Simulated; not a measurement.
# Magnetic order in a calculation of V₂Cu₂O₇

Blossite (V₂Cu₂O₇) (space group Fdd2, No. 43). Collinear spins, PBEsol+U. Red arrows stand for moments up, blue ones for moments down; the arrows' direction in space is only a way to draw them. Other atoms are drawn small. Thin lines mark a cell that repeats in the calculation.

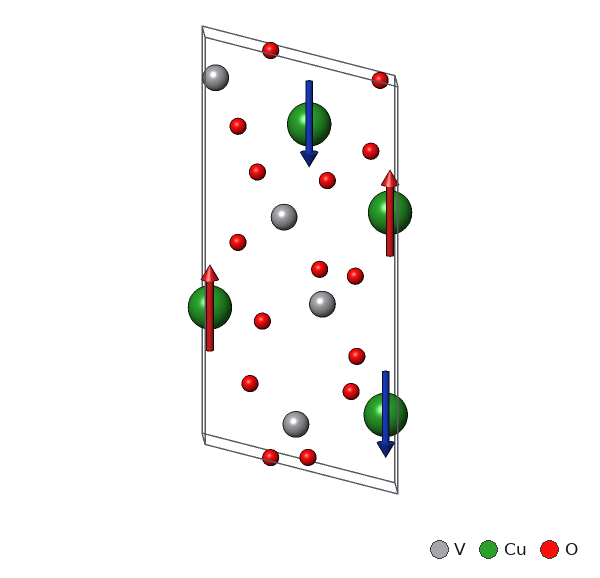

The Cu atoms carry 0.66 μB each, as the program attributes them to the atoms. Counted once each, as many moments point up as down, so the order is antiferromagnetic. Seen from any one Cu atom, both Cu at 3.14 Å are antiparallel; the one Cu at 3.97 Å is parallel; both Cu at 5.26 Å are parallel. One run doesn't tell whether another order has a lower energy.

Run time: 1.9 min on 16 threads of Arm Neoverse V2, shared host (SCF, PBEsol+U, spin-polarised, V2Cu2O7, 22 atoms, k-mesh 6×6×6, cutoff 420 eV).
